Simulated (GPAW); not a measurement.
# Second-order optical response of Se

How strongly does Se double the frequency of light?

Calculated with GPAW 26.7.0; DFT, LDA, plane-wave PAW (GPAW data sets), scalar-relativistic, independent-particle second-harmonic generation.

## (1) The structure

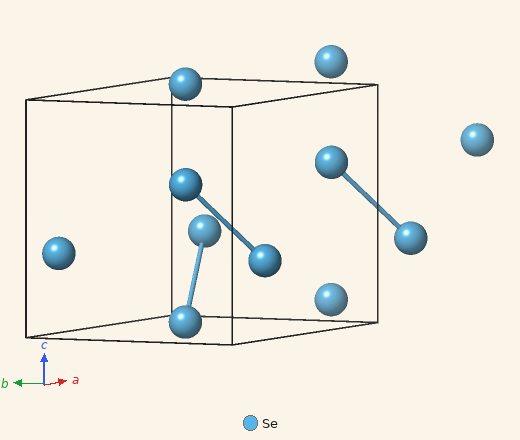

Start, viewed from a free direction; selenium blue. 2×1×1 cells are drawn. Bonds to atoms that aren't drawn are left out. Some periodic images of atoms are drawn too.

## (2) Ground state

First the ground state: is it a metal or has it a gap?

This step: DFT, LDA, plane-wave PAW (GPAW data sets), scalar-relativistic, ground state (GPAW 26.7.0).

File gs.py:

```python
from ase import Atoms
from ase.dft.bandgap import bandgap
from gpaw import GPAW, PW, FermiDirac

atoms = Atoms(['Se', 'Se', 'Se'],
              cell=[[4.36620000, 0.00000000, 0.00000000],
                    [-2.18310000, 3.78124012, 0.00000000],
                    [0.00000000, 0.00000000, 4.95360000]],
              scaled_positions=[[0.77460000, 0.77460000, 0.00000000],
                                [0.00000000, 0.22540000, 0.66666667],
                                [0.22540000, 0.00000000, 0.33333333]],
              pbc=[True, True, True])
atoms.calc = GPAW(mode=PW(500), xc='LDA', kpts={'size': (6, 6, 5), 'gamma': True},
                  occupations=FermiDirac(0.05), maxiter=150, txt='gs.txt')
print('energy (eV)', atoms.get_potential_energy())
print('Fermi level (eV)', atoms.calc.get_fermi_level())
print('valence electrons', atoms.calc.get_number_of_electrons())
print('gap (eV)', bandgap(atoms.calc, output=None)[0])
print('direct gap (eV)', bandgap(atoms.calc, direct=True, output=None)[0])
atoms.calc.write('gs.gpw')
```

Run with:

```sh
$ OMP_NUM_THREADS=1 python gs.py
```

Numbers of over 12 decimals in the logs are rounded to 6 here.

Output:

```text
__  _  _
 | _ |_)|_||  |
 |__||  | ||/\| - 26.7.0

Versions:
  Python: 3.12.14
  ASE:    3.29.0
  Numpy:  2.5.5
  Scipy:  1.18.1
  Libxc:  7.0.0

Input parameters:
  mode=PW(ecut=500.0),
  kpts=MonkhorstPack(size=(6, 6, 5), gamma=True),
  maxiter=150,
  occupations=Occupations(name='fermi-dirac', width=0.05, fixmagmom=False),
  xc=XC(name='LDA')

Diagonalizing LCAO Hamiltonian
Converting LCAO to pw mode

       Se

[...]
|         10 |         5.983 |     0.000 |
|         11 |         6.280 |     0.000 |

Gap: 1.180 eV
Transition (v -> c):
  (s=0, k=75, n=8, [0.33, 0.50, 0.40]) -> (s=0, k=2, n=9, [0.00, 0.00, 0.40])
Direct/indirect transitions are different
Direct gap: 1.406 eV
Transition at: (s=0, k=70, n=8, [0.33, 0.33, 0.40])

--- standard output ---
energy (eV) -12.306692
Fermi level (eV) 4.723823
valence electrons 18.0
gap (eV) 1.180062
direct gap (eV) 1.406405
[key lines of the parts left out:]
Converged in 10 steps
Free energy:     -12.306693
dipole moment: (-8.062290, -13.964295, -18.293875)  # |e|*Ang
```

The job ended after 31 s (1 thread of Arm Neoverse V2, shared host; peak memory 0.2 GiB).

Read-outs, printed or worked out from the files:

- energy: -12.31 eV
- Fermi energy: 4.724 eV
- gap on the k-mesh: 1.180 eV
- direct gap on the mesh: 1.406 eV
- electrons: 18

There is a gap, 1.18 eV on this mesh (points off the mesh can give less).

## (3) Momentum matrix elements

First the matrix elements, on the mesh without point-group folding.

This step: DFT, LDA, plane-wave PAW (GPAW data sets), scalar-relativistic, bands at fixed density, momentum matrix elements (GPAW 26.7.0).

File nlo.py:

```python
from ase.dft.bandgap import bandgap
from gpaw import GPAW, FermiDirac
from gpaw.nlopt.matrixel import make_nlodata

calc = GPAW('gs.gpw').fixed_density(kpts={'size': (12, 12, 6), 'gamma': True}, nbands=28, convergence={'bands': 22},
                                    occupations=FermiDirac(0.001), symmetry={'point_group': False, 'time_reversal': True}, txt='nlo.txt')
print('gap (eV)', bandgap(calc, output=None)[0])
print('direct gap (eV)', bandgap(calc, direct=True, output=None)[0])
calc.write('nlo.gpw', mode='all')
make_nlodata('nlo.gpw', ni=0, nf=22).write('mml.npz')
```

Run with:

```sh
$ OMP_NUM_THREADS=1 python nlo.py
```

Output:

```text
Diagonalizing LCAO Hamiltonian
Converting LCAO to pw mode
convergence criteria:
- Maximum integral of absolute [eigenst]ate change: 4e-08 eV^2 / valence electron
maximum number of iterations: 150

SCF iterations
|iter     |      energy | eigst |  dens |
|iter:   1||             | +2.18 |       |
|iter:   2||             | +0.89 |       |
|iter:   3||             | -0.88 |       |
|iter:   4||             | -2.36 |       |
|iter:   5||             | -3.85 |       |
|iter:   6||             | -5.08 |       |
|iter:   7||             | -6.53 |       |
[...]
Timing:                                       incl.     excl.
--------------------------------------------------------------------
Compute the momentum matrix elements:         7.649     0.009   0.1% |
 Contribution from PAW corrections:           2.026     2.026  26.5% |----------|
 Contribution from pseudo wave functions:     5.614     5.614  73.4% |----------------------------|
Get energies and fermi levels:                0.001     0.001   0.0% |
Other:                                        0.000     0.000   0.0% |
--------------------------------------------------------------------
Total:                                                  7.650 100.0%
```

The job ended after 4.8 min (1 thread; peak memory 0.8 GiB).

Numbers from this step:

| Quantity | Value |
| --- | --- |
| direct gap on the mesh | 1.124 eV |

## (4) Second-harmonic generation

The second-order response, which needs sums over three bands.

This step: DFT, LDA, plane-wave PAW (GPAW data sets), scalar-relativistic, independent-particle second-harmonic generation (GPAW 26.7.0).

File shg.py:

```python
import numpy as np
from gpaw.mpi import world
from gpaw.nlopt.basic import NLOData
from gpaw.nlopt.shg import get_shg

nlodata = NLOData.load('mml.npz', comm=world)
w = np.linspace(0.05, 6, 121)
for pol in ['xxx', 'xyz']:
    x = get_shg(nlodata, freqs=w, eta=0.05, pol=pol, eshift=0.5, gauge='lg', out_name=f'shg_{pol}.npy')
    np.savetxt(f'shg_{pol}.txt', np.c_[w, x[1].real * 1e12, x[1].imag * 1e12], fmt='%.5g', header='eV, Re and Im chi(2) in pm/V')
```

Run with:

```sh
$ OMP_NUM_THREADS=1 python shg.py
```

Output:

```text

--- standard output ---
Calculating SHG spectrum (in 1 cores).
Calculation in the lg gauge for element xxx.
At least 57.96 MB of memory is required.
41.019075s |----------------------------------------| Time: 20.379s
Timing:                                   incl.     excl.
----------------------------------------------------------------
Compute generalized derivative:           0.019     0.019   0.1% |
Gather data from cores:                   0.000     0.000   0.0% |
Load and distribute the data:             0.001     0.001   0.0% |
[...]
Timing:                                   incl.     excl.
----------------------------------------------------------------
Compute generalized derivative:           0.116     0.116   0.6% |
Gather data from cores:                   0.000     0.000   0.0% |
Load and distribute the data:             0.000     0.000   0.0% |
Position matrix elements calculation:     0.028     0.028   0.1% |
Sum over bands:                          20.367    20.367  99.3% |---------------------------------------|
Other:                                    0.005     0.005   0.0% |
----------------------------------------------------------------
Total:                                             20.517 100.0%
```

Elapsed: 42 s, on 1 thread; peak memory 0.1 GiB.

This step gave:

```
largest chi(2) component at low energy : 291.7 pm/V
largest chi(2) at a resonance          : 1340 pm/V
```

The |χ(2)(−2ω;ω,ω)| by pump photon energy:

```csv
pump photon energy (eV),xxx (pm/V),xyz (pm/V)
0.5,367,18.5
1.0,700,127
1.5,1142,452
2.0,811,72.7
2.5,682,177
3.0,515,109
3.5,468,333
4.0,179,119
4.5,267,34.0
5.0,106,87.2
5.5,47.5,23.4
6.0,39.1,37.6
```

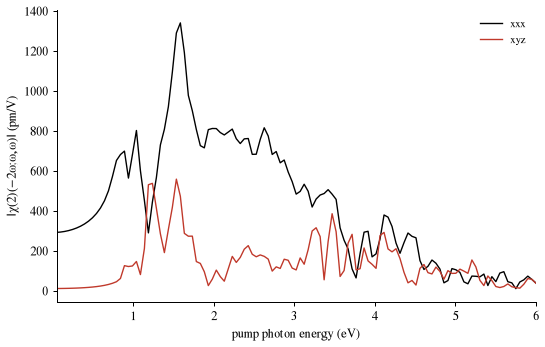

|χ(2)(−2ω;ω,ω)| against pump photon energy.

## (5) Outcome

* largest chi(2) component at low energy (second-harmonic generation, xxx, scissors 0.5 eV): 292 pm/V

The largest component at low energy is 292 pm/V with a scissors shift of 0.5 eV; the highest resonance of the components run reaches 1340 pm/V on the program's fine grid, a height that hangs on mesh and broadening. Heights and fine structure depend on the k-mesh and the broadening typed. These are independent-particle sums without local fields or excitons; the scissors shift is typed, and χ(2) falls as the gap grows. Second-order sums converge slowly in k, and this mesh is coarse, so single components can be off by a large factor. Besides steps told in other documents, this task had 2 runs with a known fault of program or setting; those not told in a step above aren't shown.

[Machine, clock and banner lines and Python warnings are left out of the logs.]

[Logs are printed without paths, hosts, clocks, repeated set-up lines and the standing remarks that a program may print on its own settings, such as how far it seeks lower states.]

[Hosts, paths, dates, database ids (printed as entryN), source tags and the programs' standing remarks are cut or masked in the printed files.]
